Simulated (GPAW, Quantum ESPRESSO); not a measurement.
# Near-edge structure at the O K edge of KClO3 (R3m)

Aim: the O K edge of KClO3 (R3m) by two routes, a Lanczos recursion (XSpectra) and a sum over empty bands (GPAW), to see which features are robust.

Method: core-hole supercells, plane-wave PAW LDA (first program; GPAW 26.7.0 follows as the second), in Quantum ESPRESSO 7.5.

**1. Set-up**

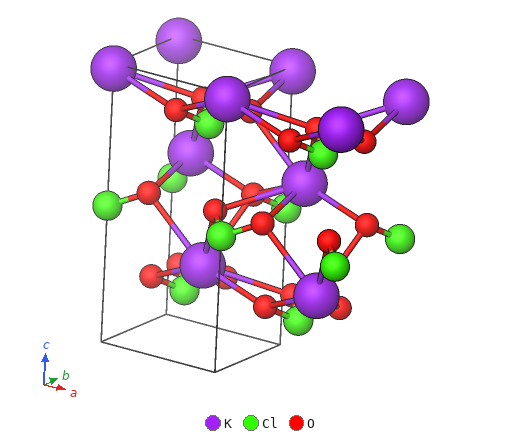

Start, viewed slightly off an axis; potassium purple, chlorine green, oxygen red. 2×1×1 cells are drawn. This picture shows the conventional cell, with its axes. Bonds to atoms that aren't drawn are left out. Some periodic images of atoms are drawn too.

**2. The field without a hole (Quantum ESPRESSO)**

A plain self-consistent run shows whether there is a gap, which decides the set-up of the core-hole run.

File scf.in:

```
&control
   calculation='scf', prefix='x', pseudo_dir='../pp', outdir='tmp', tprnfor=.true.
/
&system
   ibrav=0, nat=5, ntyp=4, nbnd=21
   ecutwfc=50, ecutrho=360
   occupations='smearing', smearing='mv', degauss=0.015
/
&electrons
   conv_thr=5.0e-08, electron_maxstep=120
   mixing_beta=0.5
/
ATOMIC_SPECIES
K 1.0 K.lda-spn-kjpaw.UPF
Cl 1.0 Cl.lda-nl-kjpaw.UPF
O3 1.0 O.lda-n-kjpaw.UPF
O 1.0 O.lda-n-kjpaw.UPF
CELL_PARAMETERS angstrom
  2.91200820 1.68124872 3.03490340
  -2.91200820 1.68124872 3.03490340
  0.00000000 -3.36249744 3.03490340
ATOMIC_POSITIONS crystal
K    0.98146300 0.98146300 0.98146300
Cl   0.48913600 0.48913600 0.48913600
O3   0.41275200 0.41275200 0.82886100
O    0.41275200 0.82886100 0.41275200
O    0.82886100 0.41275200 0.41275200
K_POINTS automatic
6 6 6 0 0 0
```

File K.lda-spn-kjpaw.ld1.in:

```
&input
   title='K', zed=19., rel=1, iswitch=3, dft='PZ',
   config='[Ar] 4s1 4p0 3d-1'
/
&inputp
   file_pseudopw='K.lda-spn-kjpaw.UPF', author='',
   lpaw=.true.,
   pseudotype=3,
   lloc=-1,
   rcloc=1.5,
   which_augfun='PSQ',
   rmatch_augfun_nc=.true.,
   nlcc=.true.,
   new_core_ps=.true.,
   rcore=1.0,
   tm=.true.,
   lgipaw_reconstruction=.true., use_paw_as_gipaw=.true.
/
6
3S  1  0  2.00  0.00  1.20  1.30  0.0
4S  2  0  1.00  0.00  1.20  1.30  0.0
3P  2  1  6.00  0.00  1.40  1.60  0.0
4P  3  1  0.00  0.00  1.40  1.60  0.0
3D  3  2  0.00  0.05  1.20  1.70  0.0
3D  3  2  0.00  1.00  1.20  1.70  0.0
```

File Cl.lda-nl-kjpaw.ld1.in:

```
&input
   title='Cl', zed=17., rel=1, iswitch=3, dft='PZ',
   config='[Ne] 3s2 3p5 3d-1'
/
&inputp
   file_pseudopw='Cl.lda-nl-kjpaw.UPF', author='',
   lpaw=.true.,
   pseudotype=3,
   lloc=2,
   which_augfun='PSQ',
   rmatch_augfun_nc=.true.,
   nlcc=.true.,
   new_core_ps=.true.,
   rcore=1.3,
   tm=.true.,
   lgipaw_reconstruction=.true., use_paw_as_gipaw=.true.
/
5
3S  1  0  2.00  0.00  1.20  1.30  0.0
3S  1  0  0.00  6.20  1.20  1.30  0.0
3P  2  1  5.00  0.00  1.30  1.60  0.0
3P  2  1  0.00  3.20  1.30  1.60  0.0
3D  3  2  0.00  1.50  1.10  1.10  0.0
```

File O.lda-n-kjpaw.ld1.in:

```
&input
   title='O', zed=8., rel=1, iswitch=3, dft='PZ',
   config='[He] 2s2 2p4'
/
&inputp
   file_pseudopw='O.lda-n-kjpaw.UPF', author='',
   lpaw=.true.,
   pseudotype=3,
   lloc=-1,
   rcloc=1.1,
   which_augfun='PSQ',
   rmatch_augfun_nc=.true.,
   nlcc=.true.,
   new_core_ps=.true.,
   rcore=0.7,
   tm=.true.,
   lgipaw_reconstruction=.true., use_paw_as_gipaw=.true.
/
4
2S  1  0  2.00  0.00  1.00  1.30  0.0
2S  1  0  0.00  1.00  1.00  1.30  0.0
2P  2  1  4.00  0.00  0.90  1.35  0.0
2P  2  1  0.00  0.05  0.90  1.35  0.0
```

Command:

```
> OMP_NUM_THREADS=1 mpirun --oversubscribe --bind-to none -np 4 pw.x -nk 4 -in scf.in > scf.out
```

The program printed:

```text
     [... banner and references ...]
using ibrav=0 with symmetry is DISCOURAGED, use correct ibrav instead

     G-vector sticks info
     --------------------

     Using Slab Decomposition

     bravais-lattice index     =            0
     lattice parameter (alat)  =       8.5597  a.u.
     unit-cell volume          =     601.6131 (a.u.)^3
     number of atoms/cell      =            5
     number of atomic types    =            4
     number of electrons       =        34.00
     number of Kohn-Sham states=           21
     kinetic-energy cutoff     =      50.0000  Ry
     charge density cutoff     =     360.0000  Ry
     scf convergence threshold =      5.0E-08
     mixing beta               =       0.5000
     number of iterations used =            8  plain     mixing
     Exchange-correlation= SLA  PZ   NOGX NOGC
                           (   1   1   0   0   0   0   0)

     celldm(1)=   8.559652  celldm(2)=   0.000000  celldm(3)=   0.000000
     celldm(4)=   0.000000  celldm(5)=   0.000000  celldm(6)=   0.000000

     crystal axes: (cart. coord. in units of alat)
               a(1) = (   0.642888   0.371172   0.670020 )
               a(2) = (  -0.642888   0.371172   0.670020 )
               a(3) = (   0.000000  -0.742343   0.670020 )

     reciprocal axes: (cart. coord. in units 2 pi/alat)
               b(1) = (  0.777740  0.449029  0.497498 )
               b(2) = ( -0.777740  0.449029  0.497498 )
               b(3) = (  0.000000 -0.898057  0.497498 )

     ../pp/K.lda-spn-kjpaw.UPF
     Pseudo is Projector augmented-wave + core cor, Zval =  9.0
     Shape of augmentation charge: PSQ
     Using radial grid of 1165 points,  6 beta functions with:
                l(1) =   0
                l(2) =   0
                l(3) =   1
                l(4) =   1
                l(5) =   2
[...]
Q(r) pseudized with 0 coefficients

     PseudoPot. #2 for Cl:     Pseudo is Projector augmented-wave + core cor, Zval =  7.0

     ../pp/O.lda-n-kjpaw.UPF
     Pseudo is Projector augmented-wave + core cor, Zval =  6.0
     Shape of augmentation charge: PSQ
     Using radial grid of 1095 points,  4 beta functions with:
[...]
Q(r) pseudized with 0 coefficients

     ../pp/O.lda-n-kjpaw.UPF
     Pseudo is Projector augmented-wave + core cor, Zval =  6.0
     Shape of augmentation charge: PSQ
     Using radial grid of 1095 points,  4 beta functions with:
[...]
l(2) =   0
                l(3) =   1
                l(4) =   1
     Q(r) pseudized with 0 coefficients

     atomic species   valence    mass     pseudopotential
     K                 9.00     1.00000     K ( 1.00)
     Cl                7.00     1.00000     Cl( 1.00)
     O3                6.00     1.00000     O ( 1.00)
     O                 6.00     1.00000     O ( 1.00)

      2 Sym. Ops. (no inversion) found

   Cartesian axes

     site n.     atom                  positions (alat units)
         1        K      tau(   1) = (   0.0000000   0.0000000   1.9727990  )
         2        Cl     tau(   2) = (   0.0000000  -0.0000000   0.9831924  )
         3        O3     tau(   3) = (  -0.0000000  -0.3088957   1.1084573  )
         4        O      tau(   4) = (  -0.2675115   0.1544478   1.1084573  )
         5        O      tau(   5) = (   0.2675115   0.1544478   1.1084573  )

     number of k points=    68  Marzari-Vanderbilt smearing, width (Ry)=  0.0150
                       cart. coord. in units 2pi/alat
        k(    1) = (   0.0000000   0.0000000   0.0000000), wk =   0.0092593
        k(    2) = (   0.0000000  -0.1496762   0.0829163), wk =   0.0185185
        k(    3) = (   0.0000000  -0.2993524   0.1658326), wk =   0.0185185
        k(    4) = (   0.0000000   0.4490286  -0.2487489), wk =   0.0092593
        k(    5) = (  -0.1296234  -0.0748381   0.1658326), wk =   0.0370370
[...]
k =-0.0000 0.1497 0.1658 (  3605 PWs)   bands (ev):

[...]
k = 0.2592 0.0000 0.2487 (  3600 PWs)   bands (ev):

[...]
k =-0.1296 0.2245 0.2487 (  3600 PWs)   bands (ev):

[...]
k =-0.3889-0.3742-0.1658 (  3588 PWs)   bands (ev):

[...]
k = 0.5185-0.1497-0.1658 (  3588 PWs)   bands (ev):

[...]
k =-0.2592-0.2994-0.0829 (  3596 PWs)   bands (ev):

[...]
k = 0.3889-0.0748-0.0829 (  3596 PWs)   bands (ev):

[...]
k = 0.2592-0.0000 0.0000 (  3597 PWs)   bands (ev):

[...]
k =-0.0000 0.2994 0.3317 (  3586 PWs)   bands (ev):

[...]
k =-0.3889-0.5239-0.0829 (  3589 PWs)   bands (ev):

[...]
k = 0.6481-0.0748-0.0829 (  3589 PWs)   bands (ev):

[...]
k = 0.5185-0.0000-0.0000 (  3580 PWs)   bands (ev):

[...]
k =-0.0000-0.4490-0.4975 (  3596 PWs)   bands (ev):

[...]
k = 0.1296 0.0748 0.3317 (  3599 PWs)   bands (ev):

[...]
k =-0.5185-0.2994-0.0829 (  3581 PWs)   bands (ev):

[...]
k =-0.3889-0.2245 0.0000 (  3595 PWs)   bands (ev):

[...]
k =-0.2592-0.1497 0.0829 (  3600 PWs)   bands (ev):

[...]
k = 0.0000 0.1497 0.4146 (  3601 PWs)   bands (ev):

[...]
k =-0.5185-0.4490-0.0000 (  3581 PWs)   bands (ev):

[...]
k = 0.6481-0.2245-0.0000 (  3581 PWs)   bands (ev):

[...]
k =-0.3889-0.3742 0.0829 (  3589 PWs)   bands (ev):

[...]
k = 0.5185-0.1497 0.0829 (  3589 PWs)   bands (ev):

[...]
k =-0.2592-0.2994 0.1658 (  3592 PWs)   bands (ev):

[...]
k = 0.3889-0.0748 0.1658 (  3592 PWs)   bands (ev):

[...]
k =-0.0000-0.5987-0.4146 (  3585 PWs)   bands (ev):

[...]
k =-0.3889 0.3742-0.3317 (  3586 PWs)   bands (ev):

[...]
k =-0.1296-0.5239-0.3317 (  3586 PWs)   bands (ev):

[...]
k =-0.2592 0.4490-0.2487 (  3604 PWs)   bands (ev):

[...]
k = 0.0000-0.4490-0.2487 (  3577 PWs)   bands (ev):

[...]
k =-0.6481-0.3742 0.0829 (  3588 PWs)   bands (ev):

[...]
k =-0.5185-0.2994 0.1658 (  3584 PWs)   bands (ev):

[...]
1.6559   7.1746   7.4150   8.2971   9.5754

          k = 0.0000-0.7484-0.3317 (  3586 PWs)   bands (ev):

[...]
-4.8119  -4.4731  -4.3855  -1.0047  -0.9461   0.5614   0.6469   1.4775
     1.7340   6.9661   7.0183   7.7656   9.7823

          k =-0.5185 0.4490-0.2487 (  3584 PWs)   bands (ev):

   -25.4338 -22.1160 -16.9841 -16.9756  -9.3551  -9.1737  -9.1607  -8.8299
    -4.8698  -4.4948  -4.4078  -1.0663  -0.9264   0.4632   0.5932   1.3924
     1.7099   7.0762   7.2117   8.1394   9.7285

     the Fermi energy is     4.5277 ev

!    total energy              =    -308.50923874 Ry
     total all-electron energy =     -2570.251588 Ry
     estimated scf accuracy    <       0.00000003 Ry
     smearing contrib. (-TS)   =      -0.00000000 Ry
     internal energy E=F+TS    =    -308.50923874 Ry

     The total energy is F=E-TS. E is the sum of the following terms:
     one-electron contribution =     -86.81327903 Ry
     hartree contribution      =      59.00354018 Ry
     xc contribution           =     -39.96482927 Ry
     ewald contribution        =    -115.32833659 Ry
     one-center paw contrib.   =    -125.40633403 Ry

     convergence has been achieved in  12 iterations

     Forces acting on atoms (cartesian axes, Ry/au):

     atom    1 type  1   force =    -0.00000000   -0.00000333    0.00495515
     atom    2 type  2   force =     0.00000000   -0.00000126   -0.00715307
     atom    3 type  3   force =    -0.00000000    0.00055628    0.00073000
     atom    4 type  4   force =     0.00047612   -0.00027584    0.00073396
     atom    5 type  4   force =    -0.00047612   -0.00027584    0.00073396

     Total force =     0.008846     Total SCF correction =     0.000336

     XML data file, charge density, pseudopotentials, collected wavefunctions

=------------------------------------------------------------------------------=
   JOB DONE.
=------------------------------------------------------------------------------=
```

Wall time 49 s (4 MPI ranks of Arm Neoverse N1, shared host); peak memory 0.17 GiB.

Absorbing atoms carry a label of their own (element plus a letter or digit), as the spectrum program needs them as separate species.

The mesh shows a gap of 5.08 eV, so the hole is first treated in a charged cell, without the excited electron.

**3. Spectrum without a core hole, O atom 3 (Quantum ESPRESSO)**

Without a hole the spectrum is the empty density of states of the right symmetry on the absorber, weighted by matrix elements. It needs only the small cell and serves as the baseline.

The absorber has 1 Cl at 1.51 Å (terminal, site symmetry m).

File xspectra.in:

```
&input_xspectra
   calculation='xanes_dipole', edge='K'
   prefix='x', outdir='tmp', xiabs=3, xe0=4.3237
   xonly_plot=.false., x_save_file='xanes.sav'
   xniter=3000, xcheck_conv=20, xerror=0.005
   xcoordcrys=.false., xepsilon(1)=1, xepsilon(2)=0, xepsilon(3)=0
/
&plot
   xnepoint=413, xemin=-10, xemax=45, terminator=.true., cut_occ_states=.true.
   xgamma=0.4
/
&pseudos
   filecore='../O.wfc'
/
&cut_occ
   cut_desmooth=0.1, cut_stepl=0.05, cut_stepu=0.05, cut_ierror=1e-5
/
5 5 5 0 0 0
```

Command:

```
> OMP_NUM_THREADS=1 mpirun --oversubscribe --bind-to none -np 4 xspectra.x -nk 4 -in xspectra.in > xspectra.out
```

The program printed:

```text
     [... banner and references ...]
Reading input_file

     calculation: xanes_dipole

     xepsilon  [cartesian coordinates]:   1.000000   0.000000   0.000000

     xonly_plot: FALSE
        => complete calculation: Lanczos + spectrum plot

     filecore (core-wavefunction file): ../O.wfc

     main plot parameters:
        cut_occ_states: TRUE
        gamma_mode:  constant
        -> using xgamma [eV]:  0.40
        xemin [eV]: -10.00
        xemax [eV]:  45.00
        xnepoint:  413
        xe0 [eV]:   4.323700 (energy zero read in input file)

[...]
Results of STEP 1 successfully written in x_save_file
     x_save_file name:
     ->  xanes.sav
     x_save_file version:  2

     ... End STEP 1 ...

     ... Begin STEP 2 ...

     The spectrum is calculated using the following parameters:
        xe0 [eV]:    4.3237
        the occupied states are elimintate from the spectrum
        xemin [eV]: -10.00
        xemax [eV]:  45.00
        xnepoint:  413
        constant broadening parameter [eV]:    0.400
        Core level energy [eV]:  -543.1
         (from electron binding energy of neutral atoms in X-ray data booklet)

     Cross-section successfully written in xanes.dat

     ... End STEP 2 ...

                                END JOB XSpectra
```

Wall time 2.2 min (4 MPI ranks); peak memory 0.12 GiB; 9 min of CPU time.

The O K spectrum, O atom 3, no core hole (energy from the lowest empty level; intensity scaled to a mean of 1 over the first 20 eV; the points at xe0, where the cut of filled states can leave a spike, are interpolated; polarised curves are means over the symmetry-equivalent atoms):

| E (eV) | isotropic | ε ⊥ c | ε ∥ c |
| --- | --- | --- | --- |
| -2.0 | 0.12 | 0.12 | 0.11 |
| -0.5 | 0.47 | 0.46 | 0.48 |
| 1.0 | 2.56 | 2.59 | 2.48 |
| 2.5 | 1.43 | 1.62 | 1.03 |
| 4.0 | 0.99 | 1.17 | 0.63 |
| 5.5 | 1.05 | 1.28 | 0.59 |
| 7.0 | 0.79 | 0.84 | 0.70 |
| 8.5 | 0.66 | 0.64 | 0.69 |
| 10.0 | 1.09 | 1.08 | 1.10 |
| 11.5 | 0.87 | 0.70 | 1.20 |
| 13.0 | 0.61 | 0.64 | 0.54 |
| 14.5 | 0.60 | 0.66 | 0.48 |
| 16.0 | 0.64 | 0.67 | 0.58 |
| 17.5 | 0.75 | 0.66 | 0.94 |
| 19.0 | 0.76 | 0.77 | 0.73 |
| 20.5 | 0.78 | 0.78 | 0.76 |
| 22.0 | 0.76 | 0.75 | 0.78 |
| 23.5 | 0.63 | 0.63 | 0.62 |
| 25.0 | 0.51 | 0.55 | 0.43 |
| 26.5 | 0.51 | 0.54 | 0.44 |
| 28.0 | 0.55 | 0.56 | 0.53 |
| 29.5 | 0.52 | 0.56 | 0.45 |
| 31.0 | 0.47 | 0.47 | 0.46 |

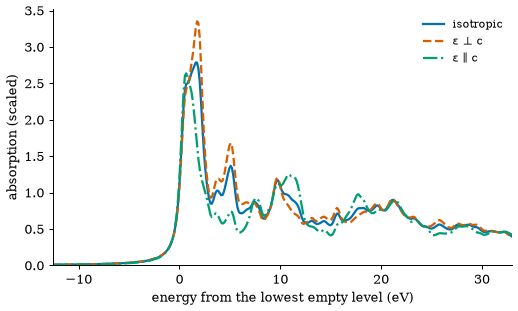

The O K edge, O atom 3, no core hole: main maxima at 1.6, 5.1 and 9.8 eV.

Main maxima below 24 eV (height): 1.6 eV (2.79), 3.7 eV (1.03), 5.1 eV (1.37), 7.5 eV (0.87), 9.8 eV (1.17) and 21.1 eV (0.90). A K edge sees empty p states on the absorber.

**4. Another broadening**

The final state's lifetime shortens with energy, so measured features broaden above the edge; the saved Lanczos coefficients are redrawn with a width that grows.

File xspectra_plot.in:

```
&input_xspectra
   calculation='xanes_dipole', edge='K'
   prefix='x', outdir='tmp', xiabs=3, xe0=4.3237
   xonly_plot=.true., x_save_file='xanes.sav'
   xniter=3000, xcheck_conv=20, xerror=0.005
   xcoordcrys=.false., xepsilon(1)=1, xepsilon(2)=0, xepsilon(3)=0
/
&plot
   xnepoint=413, xemin=-10, xemax=45, terminator=.true., cut_occ_states=.true.
   gamma_mode='variable', gamma_energy(1)=4, gamma_energy(2)=25, gamma_value(1)=0.3, gamma_value(2)=2.5
/
&pseudos
   filecore='../O.wfc'
/
&cut_occ
   cut_desmooth=0.1, cut_stepl=0.05, cut_stepu=0.05, cut_ierror=1e-5
/
5 5 5 0 0 0
```

Command:

```
> OMP_NUM_THREADS=1 xspectra.x -in xspectra_plot.in > xspectra_plot.out
```

The program printed:

```text
     [... banner and references ...]
Reading input_file
     -------------------------------------------------------------------------

     calculation: xanes_dipole

     xonly_plot: TRUE
        => only the spectrum plot

     main plot parameters:
        cut_occ_states: TRUE
        gamma_mode:  variable
        -> first, constant up to point ( 4.00, 0.30) [eV]
        -> then, linear up to point (25.00, 2.50) [eV]
        -> finally, constant up to xemax
        xemin [eV]: -10.00
        xemax [eV]:  45.00
        xnepoint:  413
[...]
xemin [eV]: -10.00
        xemax [eV]:  45.00
        xnepoint:  413
        energy-dependent broadening parameter:
         -> first, constant up to point ( 4.00, 0.30) [eV]
         -> then, linear up to point (25.00, 2.50) [eV]
         -> finally, constant up to xemax
        Core level energy [eV]:  -543.1
         (from electron binding energy of neutral atoms in X-ray data booklet)

     Cross-section successfully written in xanes.dat

     -------------------------------------------------------------------------
                                END JOB XSpectra
     -------------------------------------------------------------------------
[key lines of the parts left out:]
Fermi level [eV]:   1.7819
```

The job ended after 7.3 s (1 MPI rank; peak memory 0.05 GiB).

With a Lorentzian half width 0.3 eV up to 4 eV, rising linearly to 2.5 eV at 25 eV (counted from xe0, 2.5 eV below the zero used here), the maxima are 0.5 eV (2.70), 1.6 eV (2.95), 4.9 eV (1.16), 9.9 eV (0.90) and 19.5 eV (0.70).

**5. Reference energy of the supercell (Quantum ESPRESSO)**

The photon energy needs a difference of total energies, so the cell and mesh of the coming hole run are first run without a hole.

File scf.in:

```
&control
   calculation='scf', prefix='x', pseudo_dir='../pp', outdir='tmp', tprnfor=.true.
/
&system
   ibrav=0, nat=10, ntyp=3, nbnd=38
   ecutwfc=50, ecutrho=360
   occupations='fixed'
/
&electrons
   conv_thr=1.0e-07, electron_maxstep=120
   mixing_beta=0.5
/
ATOMIC_SPECIES
K 1.0 K.lda-spn-kjpaw.UPF
Cl 1.0 Cl.lda-nl-kjpaw.UPF
O 1.0 O.lda-n-kjpaw.UPF
CELL_PARAMETERS angstrom
  -5.82401640 0.00000000 0.00000000
  2.91200820 -5.04374615 0.00000000
  2.91200820 -1.68124872 6.06980680
ATOMIC_POSITIONS crystal
K    0.49073150 0.50926850 0.47219450
K    0.99073150 0.00926850 0.97219450
Cl   0.24456800 0.75543200 0.73370400
Cl   0.74456800 0.25543200 0.23370400
O    0.41443050 0.00167850 0.82718250
O    0.91443050 0.50167850 0.32718250
O    0.41443050 0.58556950 0.82718250
O    0.91443050 0.08556950 0.32718250
O    0.99832150 0.58556950 0.82718250
O    0.49832150 0.08556950 0.32718250
K_POINTS automatic
4 4 4 0 0 0
```

Command:

```
> OMP_NUM_THREADS=1 mpirun --oversubscribe --bind-to none -np 4 pw.x -nk 4 -in scf.in > scf.out
```

The program printed:

```text
     [... banner and references ...]
[banner, memory and clock lines left out]
Found identity + ( -0.5000  0.5000 -0.5000) symmetry
     This is a supercell, fractional translations are disabled
     using ibrav=0 with symmetry is DISCOURAGED, use correct ibrav instead

     G-vector sticks info

     bravais-lattice index     =            0
     lattice parameter (alat)  =      11.0058  a.u.
     unit-cell volume          =    1203.2262 (a.u.)^3
     number of atoms/cell      =           10
[...]
Forces acting on atoms (cartesian axes, Ry/au):

     atom    1 type  1   force =     0.00000000    0.00000000    0.00498212
     atom    2 type  1   force =     0.00000000    0.00000000    0.00498334
     atom    3 type  2   force =    -0.00000000   -0.00000000   -0.00722648
[...]
atom    9 type  3   force =    -0.00039955   -0.00023068    0.00075048
     atom   10 type  3   force =    -0.00039753   -0.00022951    0.00074814

     Total force =     0.012604     Total SCF correction =     0.000590

     XML data file, charge density, pseudopotentials, collected wavefunctions
[key lines of the parts left out:]
!    total energy              =    -617.01848303 Ry
convergence has been achieved in  17 iterations
```

Run time: 93 s. Hardware: 4 MPI ranks; peak memory 0.27 GiB.

Reference energy: -69940.109 eV with the cores included.

(Continued in part 2 of 6.)

[Banner, clock and machine lines of the logs are left out without a mark of their own.]

[Logs are printed without paths, hosts, clocks, repeated set-up lines and the standing remarks that a program may print on its own settings, such as how far it seeks lower states.]

[Hosts, paths, dates, database ids (printed as entryN), source tags and the programs' standing remarks are cut or masked in the printed files.]

[Lists of maxima count a maximum above −3 eV only where it reaches 4 % of the highest in the window and stands out from its surroundings by 2 % of it (1.5 % where it reaches 55 %); shoulders and weaker maxima are passed over, and of the rest the first, up to two pre-edge ones and the few strongest are named.]
